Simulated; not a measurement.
# PbS: band gap under strain, part 2 of 2

Plane waves, PAW.

## 7. +3.7 % strain along y alone: HSE06

Contents of input.yaml:

```yaml
crystal:
  lattice:
    - [2.9546766125, -3.0781622932, 0.2885572983]
    - [2.9546766125, 3.0781622932, 0.2885572983]
    - [-0.5836033582, 0.0, 5.9261748063]
  atoms:
    - { symbol: Pb, position: [0.749984829, 0.749984829, 0.7500022824] }
    - { symbol: Pb, position: [0.250015171, 0.250015171, 0.2499977176] }
    - { symbol: S, position: [0.2500755424, 0.2500755424, 0.750027957] }
    - { symbol: S, position: [0.7499244576, 0.7499244576, 0.249972043] }
kpoints:
  mp_grid: { grid: [4, 4, 4] }
  band_path:
    path:
      - [0.0, 0.0, 0.0]
      - [0.0, 0.0, 0.5]
      - [-0.4998273751, 0.4998273751, 0.5]
      - [-0.5, 0.5, 0.0]
      - [-0.5, 0.0, 0.5]
      - [-0.5, 0.0, 0.0]
      - [0.0, 0.5, 0.5]
    npoints: 1
hamiltonian:
  xc: hse06
scf:
  occupations: { method: fixed }
  n_extra_bands: 5
output:
  forces: true
  stress: true
  eigenvalues: true
```

Run with:

```
$ dft run input.yaml --threads 4 --pin off --max-ram 4608MiB --backend cpu --events-out ev --progress --plain --runs-dir out
```

Log (excerpt; [...] marks lines left out):

```text
Warning: output.stress: scf.convergence.dr2_threshold = 1e-7 eV (the SCF's general default) is looser than the 4e-10 eV advised for a printed stress (1e-10 eV for each atom of the cell: 4). What an SCF threshold leaves in a stress goes as its square root, and in the free energy as the [...]
Warning: output.stress: scf.exx.energy_threshold = 1e-6 eV is looser than the 4e-8 eV advised for a stress under a hybrid functional (1e-8 eV for each atom of the cell: 4). Every SCF of the exchange loop can meet its threshold on dr2 while the loop round them stops early: no threshold on [...]
Warning: RAYON_NUM_THREADS=4 ignored (pool sized by the plan → 4); use --threads N
scf.n_extra_bands = 5 over 20 filled bands (N_el = 40.0): the run solves 25 bands
[...]
Pseudopotentials: kind: paw
Pseudopotential: Pb, paw, valence charge 14, recommended cutoff 420 eV (normal), Pb.paw
Pseudopotential: S, paw, valence charge 6, recommended cutoff 420 eV (normal), S.paw
Functional definition: HSE06
[...]
davidson cushion auto → on  (no smearing: the cushion is to keep the highest requested band from converging to the state above it; pin scf.eigensolver.cushion to override)
[...]
the search or the solves at the SCF's close seem to have found levels that the self-consistency loop had missed (the run counts 1). By its estimate they hold under 1e-12 electrons; where the run keeps them, the occupations were computed again with them
NSCF: frozen V_eff on 7 k-points
hybrid SCF converged: 2 outer / 11 inner (+4 warm-up), last move |dexx| = 2.22e-7 eV, tail = 1.31e-8 eV
Stability not checked: this state was not tested for a lower state beside it, because the functional holds exact exchange (a hybrid, or Hartree-Fock), whose exchange loop this test does not read (fock_operator; see scf.lower_state_search)
Free energy (F): -25627.311562 eV
Frozen-core exchange: fock
[...]
E sigma→0 (E₀):  -25627.311562 eV
Fermi energy:    7.487949 eV
[...]
--- Forces (eV/Å), atoms counted from 1 ---
  atom   1  Pb    -0.00013829    -0.00000000     0.00019489
  atom   2  Pb     0.00013829     0.00000000    -0.00019489
  atom   3  S     -0.00015374     0.00000000    -0.00005558
  atom   4  S      0.00015374    -0.00000000     0.00005558
[...]
--- Stress (GPa, compression-positive) ---
        0.413844       0.000000       0.061193
        0.000000      -3.358280       0.000000
        0.061193       0.000000      -0.006973
  P = ⅓ Tr σ = -0.9838 GPa (-9.838 kbar)
--- Band table (eV; the first three rows and the last of 24) ---
[... band rows left out ...]
[...]
```

It took 65 s on 4 threads of Arm Neoverse V1, shared host; peak memory 2.2 GiB.

The HSE06 gap is 0.93 eV, direct at L_2.

## 8. +5.0 % shear in the xy plane: PBE

It is triclinic, P-1 (No. 2); a = 4.094 Å, b = 4.195 Å, c = 4.207 Å, α = 61.6°, β = 61.0°, γ = 60.9° in the conventional setting, 26.23 Å³ an atom. Near Pb stand 6 S at 2.97–2.98 Å; near S stand 6 Pb at 2.97–2.98 Å.

input.yaml, as its differences from that of step 7:

```diff
@@ -2,5 +2,5 @@
   lattice:
-    - [2.9546766125, -3.0781622932, 0.2885572983]
-    - [2.9546766125, 3.0781622932, 0.2885572983]
-    - [-0.5836033582, 0.0, 5.9261748063]
+    - [2.8804539492, -2.8950396174, 0.2885572983]
+    - [3.0288992759, 3.0427734481, 0.2885572983]
+    - [-0.5836033582, -0.014590084, 5.9261748063]
   atoms:
@@ -11,3 +11,3 @@
 kpoints:
-  mp_grid: { grid: [4, 4, 4] }
+  mp_grid: { grid: [6, 6, 4] }
   band_path:
@@ -23,5 +23,5 @@
 hamiltonian:
-  xc: hse06
+  xc: pbe
 scf:
-  occupations: { method: fixed }
+  occupations: { method: fermi_dirac, width: 0.02 }
   n_extra_bands: 5
```

Run with:

```
$ dft run input.yaml --threads 4 --pin off --max-ram 4608MiB --backend cpu --events-out ev --progress --plain --runs-dir out
```

Log:

```text
Warning: RAYON_NUM_THREADS=4 ignored (pool sized by the plan → 4); use --threads N
scf.n_extra_bands = 5 over 20 filled bands (N_el = 40.0): the run solves 25 bands
[... 9 set-up lines as earlier in the session ...]
Crystal: 4 atoms, lattice volume = 104.905 Å³
Basis set: ecut = 420 eV, 2023 PW (Γ), exchange–correlation on 60×60×80 points (8 copies of the dense FFT grid, shifted against one another)
Bands: 25, of which v1, the nominal top of the filled ones, is band 20 counted from 1 (19 counted from 0)
Symmetry: 2 space group operations
Space group: P-1 (ITA 2), of the structure as read, at distance tolerance 4.7e-5 Å
k-points: 76 of 144
[... 8 set-up lines as earlier in the session ...]
SCF iter   1: F=—  HF=-25619.096993 eV  |F-HF|=—  |Δ(HF+E_count)|=         —  Δρ=9.15e-4  dr2=1.18e-3  ethr=1.77e-3  ⟨swp⟩=7.9  Hψ=9643  notcnv=0
preconditioner: auto → Resta (q_TF=auto, 2.323 Å⁻¹)  ε∞=3.6  [insulator: Δε(μ)=0.125 eV  Ē_g=14.356 eV  σ=0.020 eV  W_gap=0.92  n_scr=20 (ndim 8)  ℏωp=22.9 eV  f_vac=0.000  D(μ)=0.08/eV (n_scr^D=0)  ε∞_Penn≈3.6]
SCF iter   2: F=—  HF=-25619.094389 eV  |F-HF|=—  |Δ(HF+E_count)|=   2.60e-3  Δρ=5.11e-4  dr2=2.13e-4  ethr=2.94e-6  ⟨swp⟩=2.1  Hψ=4165  notcnv=0  defer=16
SCF iter   3: F=—  HF=-25619.094473 eV  |F-HF|=—  |Δ(HF+E_count)|=   8.39e-5  Δρ=1.65e-4  dr2=2.13e-5  ethr=5.33e-7  ⟨swp⟩=2.0  Hψ=2459  notcnv=0  defer=16
SCF iter   4: F=—  HF=-25619.094374 eV  |F-HF|=—  |Δ(HF+E_count)|=   9.95e-5  Δρ=4.79e-5  dr2=3.14e-6  ethr=5.33e-8  ⟨swp⟩=2.6  Hψ=2549  notcnv=0  defer=16
SCF iter   5: F=—  HF=-25619.094376 eV  |F-HF|=—  |Δ(HF+E_count)|=   2.15e-6  Δρ=1.61e-5  dr2=2.54e-7  ethr=7.86e-9  ⟨swp⟩=2.0  Hψ=2447  notcnv=0  defer=16
SCF iter   6: F=-25619.094376 eV  HF=-25619.094376 eV  |F-HF|=6.69e-9  |Δ(HF+E_count)|=   2.60e-7  Δρ=2.54e-6  dr2=6.03e-9  ethr=2.50e-10  ⟨swp⟩=7.9  Hψ=9210  notcnv=0
SCF 1 converged in 6 iterations: F = -25619.094376 eV  dr2 = 6.03e-9
NSCF: frozen V_eff on 7 k-points
SCF converged after 6 iterations
Free energy (F): -25619.094376 eV
Harris-Foulkes:  -25619.094376 eV  (|F-HF|=6.69e-9)
Internal energy: -25619.094208 eV  (E = F + TS)
E sigma→0 (E₀):  -25619.094292 eV
Entropy (-TS):   -0.000168 eV (-0.042 meV/atom)
Fermi energy:    8.526078 eV
--- Per-component energies (eV) ---
  E_band       = -113.107029
  E_kinetic    = 787.146308
  E_local      = -2450.431966  (includes V_loc(G=0)·N_el)
  E_nonlocal   = 757.030209
  E_hartree    = 952.367148
  E_xc         = -637.115614
  E_vxc        = -441.037047  (∫ρ·V_xc dr)
  E_paw        = -22006.651823  (= ΣΔE_a)
  E_vpaw       = -670.550533  (= ΣTr[D̂ρ^β])
  E_aug_tail   = 0.000101  (compensation charges beyond the density's cutoff)
  E_ewald      = -3021.438571
  E_smearing   = -0.000168  (= −TS)
  E_closure    = 0.000000  (closes the sum)
  Σ components = -25619.094376   (vs F -25619.094376, Δ=0.00e0)
--- Forces (eV/Å), atoms counted from 1 ---
  atom   1  Pb     0.00027134    -0.00011627     0.00004710
  atom   2  Pb    -0.00027134     0.00011627    -0.00004710
  atom   3  S     -0.00042978     0.00004367    -0.00021185
  atom   4  S      0.00042978    -0.00004367     0.00021185
  max |Σ_I F_I| component: 0.00e0 eV/Å
--- Stress (GPa, compression-positive) ---
        1.902616      -0.991086       0.027831
       -0.991086       1.901131       0.000292
        0.027831       0.000292       1.892488
  P = ⅓ Tr σ = 1.8987 GPa (18.987 kbar)
--- Band table (eV; the first three rows and the last of 76) ---
  k-point 0: bands = ["-8.5955", "-8.4849", "-8.4698", "-8.4628", "-8.4588", "-8.4418", "-8.4376", "-8.4172", "-8.4079", "-8.3955", "-5.1787", "-3.5420", "1.1761", "2.3121", "3.2192", "4.7355", "5.2101", "6.0345", "6.2307", "6.4035", "12.2804", "13.4982", "13.5869", "13.6219", "13.8857"]
  k-point 1: bands = ["-8.5660", "-8.4810", "-8.4753", "-8.4552", "-8.4499", "-8.4478", "-8.4382", "-8.4208", "-8.4163", "-8.4051", "-5.0015", "-3.8588", "0.9703", "1.8197", "4.4172", "4.9092", "5.3746", "5.8280", "6.2201", "7.0003", "11.3780", "12.4960", "12.7677", "13.2496", "13.2888"]
  k-point 2: bands = ["-8.5068", "-8.5067", "-8.4695", "-8.4695", "-8.4361", "-8.4361", "-8.4296", "-8.4296", "-8.4278", "-8.4278", "-4.4984", "-4.4978", "1.1554", "1.1563", "5.3511", "5.3516", "5.7873", "5.7877", "6.6348", "6.6360", "10.7780", "10.7799", "13.1501", "13.1505", "13.3013"]
  k-point 75: bands = ["-8.5509", "-8.5509", "-8.4537", "-8.4537", "-8.4437", "-8.4437", "-8.4371", "-8.4371", "-8.3978", "-8.3978", "-3.4838", "-3.4838", "0.4627", "0.4627", "3.9556", "3.9556", "3.9971", "3.9971", "7.3401", "7.3401", "10.5496", "10.5496", "12.8157", "12.8157", "13.2110"]
```

Wall time 3.5 s (4 threads of Arm Neoverse V1, shared host); peak memory 0.48 GiB.

PBE gives an indirect gap of 0.12 eV, from (0.00, 0.50, 0.50) to L_2; the least direct gap is 0.31 eV.

Band energies at the special points (eV, zero at the top of v, the last band that the electrons fill by count):

| point | v−1 | v | c | c+1 |
| --- | --- | --- | --- | --- |
| Γ | -2.24 | -2.06 | 3.81 | 5.03 |
| A | -1.83 | -1.83 | 2.31 | 2.31 |
| I_2 | -1.13 | -1.13 | 2.08 | 2.08 |
| Y | -3.49 | -3.48 | 3.77 | 3.77 |
| L_2 | -0.21 | -0.20 | 0.12 | 0.13 |
| V_2 | -1.06 | -1.05 | 1.10 | 1.10 |

## 9. +5.0 % shear in the xy plane: r2SCAN

input.yaml, as its differences from that of step 8:

```diff
@@ -23,3 +23,3 @@
 hamiltonian:
-  xc: pbe
+  xc: r2scan
 scf:
```

Run with:

```
$ dft run input.yaml --threads 4 --pin off --max-ram 4608MiB --backend cpu --events-out ev --progress --plain --runs-dir out
```

Log (excerpt; [...] marks lines left out):

```text
Warning: RAYON_NUM_THREADS=4 ignored (pool sized by the plan → 4); use --threads N
scf.n_extra_bands = 5 over 20 filled bands (N_el = 40.0): the run solves 25 bands
[...]
[... 4 set-up lines as earlier in the session ...]
[...]
Crystal: 4 atoms, lattice volume = 104.905 Å³
Basis set: ecut = 500 eV, 2657 PW (Γ), exchange–correlation on 120×128×180 points (64 copies of the dense FFT grid, shifted against one another)
Bands: 25, of which v1, the nominal top of the filled ones, is band 20 counted from 1 (19 counted from 0)
[... 2 set-up lines as earlier in the session ...]
k-points: 76 of 144
[...]
SCF iter   1: F=—  HF=-25655.959746 eV  |F-HF|=—  |Δ(HF+E_count)|=         —  Δρ=6.18e-3  dr2=2.74e-2  dr2_τ=6.04e-3  ethr=1.77e-3  ⟨swp⟩=8.0  Hψ=10026  notcnv=0
[...]
SCF iter   6: F=-25655.972391 eV  HF=-25655.972391 eV  |F-HF|=2.22e-8  |Δ(HF+E_count)|=   9.86e-7  Δρ=8.58e-6  dr2=6.37e-8  dr2_τ=1.87e-9  ethr=2.50e-10  ⟨swp⟩=10.1  Hψ=10333  notcnv=0
[...]
NSCF: frozen V_eff on 7 k-points
SCF converged after 6 iterations
Free energy (F): -25655.972391 eV
[...]
E sigma→0 (E₀):  -25655.972390 eV
Entropy (-TS):   -0.000001 eV (-0.000 meV/atom)
Fermi energy:    8.537718 eV
[...]
--- Forces (eV/Å), atoms counted from 1 ---
  atom   1  Pb     0.00011851    -0.00013948     0.00008849
  atom   2  Pb    -0.00011851     0.00013948    -0.00008849
  atom   3  S     -0.00027788     0.00006351    -0.00016327
  atom   4  S      0.00027788    -0.00006351     0.00016327
[...]
--- Stress (GPa, compression-positive) ---
        0.992826      -1.034487       0.034805
       -1.034487       0.991982       0.002204
        0.034805       0.002204       0.928199
  P = ⅓ Tr σ = 0.9710 GPa (9.710 kbar)
--- Band table (eV; the first three rows and the last of 76) ---
[... band rows left out ...]
[...]
```

Run time: 8.7 s. Hardware: 4 threads of Arm Neoverse V1, shared host; peak memory 0.66 GiB.

r2SCAN gives an indirect gap of 0.35 eV, from (0.00, 0.50, 0.50) to L_2; the least direct gap is 0.56 eV.

Stress along x, y, z: 0.99, 0.99, 0.93 GPa (compression positive); off the diagonal xy, xz, yz: -1.03, 0.03, 0.00 GPa.

## 10. +5.0 % shear in the xy plane: HSE06

input.yaml, as its differences from that of step 9:

```diff
@@ -11,3 +11,3 @@
 kpoints:
-  mp_grid: { grid: [6, 6, 4] }
+  mp_grid: { grid: [4, 4, 4] }
   band_path:
@@ -23,3 +23,3 @@
 hamiltonian:
-  xc: r2scan
+  xc: hse06
 scf:
@@ -31 +31,5 @@
   eigenvalues: true
+  write_density: true
+  write_potential: true
+  elf: true
+  volumetric_format: npy
```

Run with:

```
$ dft run input.yaml --threads 4 --pin off --max-ram 4608MiB --backend cpu --events-out ev --progress --plain --runs-dir out
```

Log (excerpt; [...] marks lines left out):

```text
Warning: output.stress: scf.convergence.dr2_threshold = 1e-7 eV (the SCF's general default) is looser than the 4e-10 eV advised for a printed stress (1e-10 eV for each atom of the cell: 4). What an SCF threshold leaves in a stress goes as its square root, and in the free energy as the [...]
Warning: output.stress: scf.exx.energy_threshold = 1e-6 eV is looser than the 4e-8 eV advised for a stress under a hybrid functional (1e-8 eV for each atom of the cell: 4). Every SCF of the exchange loop can meet its threshold on dr2 while the loop round them stops early: no threshold on [...]
Warning: RAYON_NUM_THREADS=4 ignored (pool sized by the plan → 4); use --threads N
scf.n_extra_bands = 5 over 20 filled bands (N_el = 40.0): the run solves 25 bands
[...]
[... 4 set-up lines as earlier in the session ...]
[...]
Crystal: 4 atoms, lattice volume = 104.905 Å³
Basis set: ecut = 420 eV, 2023 PW (Γ), exchange–correlation on 60×60×80 points (8 copies of the dense FFT grid, shifted against one another)
[...]
hybrid outer 2: dexx = +2.624e-7 eV, tail = 8.39e-9 eV, Δε = 2.51e-3 eV (about 5.57e-5 eV left of the loop's levels), ΔF = 4.32e-3 eV/Å (tail 5.30e-4)
NSCF: frozen V_eff on 7 k-points
hybrid SCF converged: 2 outer / 13 inner (+8 warm-up), last move |dexx| = 2.62e-7 eV, tail = 8.39e-9 eV
Stability not checked: this state was not tested for a lower state beside it, because the functional holds exact exchange (a hybrid, or Hartree-Fock), whose exchange loop this test does not read (fock_operator; see scf.lower_state_search)
Free energy (F): -25627.325328 eV
Frozen-core exchange: fock
[...]
E sigma→0 (E₀):  -25627.325328 eV
Entropy (-TS):   -0.000000 eV (-0.000 meV/atom)
Fermi energy:    8.466168 eV
[...]
--- Forces (eV/Å), atoms counted from 1 ---
  atom   1  Pb    -0.00005281    -0.00015637     0.00016284
  atom   2  Pb     0.00005281     0.00015637    -0.00016284
  atom   3  S     -0.00021492     0.00007229    -0.00000529
  atom   4  S      0.00021492    -0.00007229     0.00000529
[...]
--- Stress (GPa, compression-positive) ---
        1.039548      -1.126750       0.080346
       -1.126750       1.043292       0.002083
        0.080346       0.002083       0.535419
  P = ⅓ Tr σ = 0.8728 GPa (8.728 kbar)
--- Band table (eV; the first three rows and the last of 36) ---
[... band rows left out ...]
[...]
```

Run time: 79 s. Hardware: 4 threads of Arm Neoverse V1, shared host; peak memory 2.6 GiB.

Gap with HSE06: 0.53 eV, valence top at (0.00, 0.50, 0.50), conduction bottom at L_2. Least direct gap: 0.76 eV.

## 11. What strain did

The summary covers parts 1 to 2. Changes of volume or cell count from the first structure of part 1.

Least gap in eV (negative: overlap), with the change from the unstrained cell in brackets:

```
                       state  volume change (%)           PBE        r2SCAN         HSE06
                   no strain               +0.0          0.37          0.63          0.82
 +3.7 % strain along y alone               +3.7  0.47 (+0.10)  0.73 (+0.10)  0.93 (+0.11)
+5.0 % shear in the xy plane               -0.1  0.12 (-0.25)  0.35 (-0.28)  0.53 (-0.29)
```

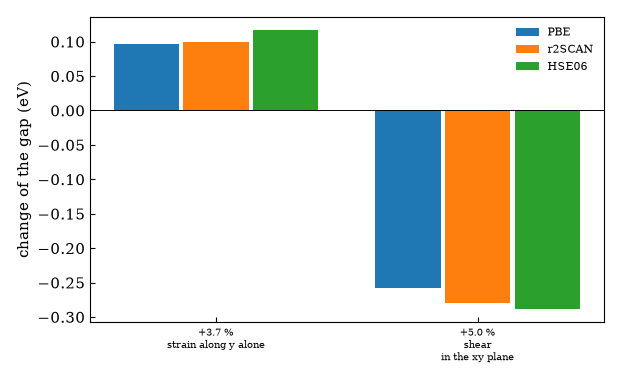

Change of the gap from the unstrained cell, by state and level of theory.

In words: The largest move of the HSE06 gap in the table is -0.288 eV, under +5.0 % shear in the xy plane. PBE and HSE06 differ by 0.44 eV on the unstrained gap, and by at most 0.03 eV on its change: PBE follows the response to strain far better than the gap itself. In PBE the gap turns indirect under +5.0 % shear in the xy plane. Spin-orbit coupling is left out of the table, though the cell holds Pb (Z = 82); in an element this heavy it can shift bands and gaps by tenths of an eV.
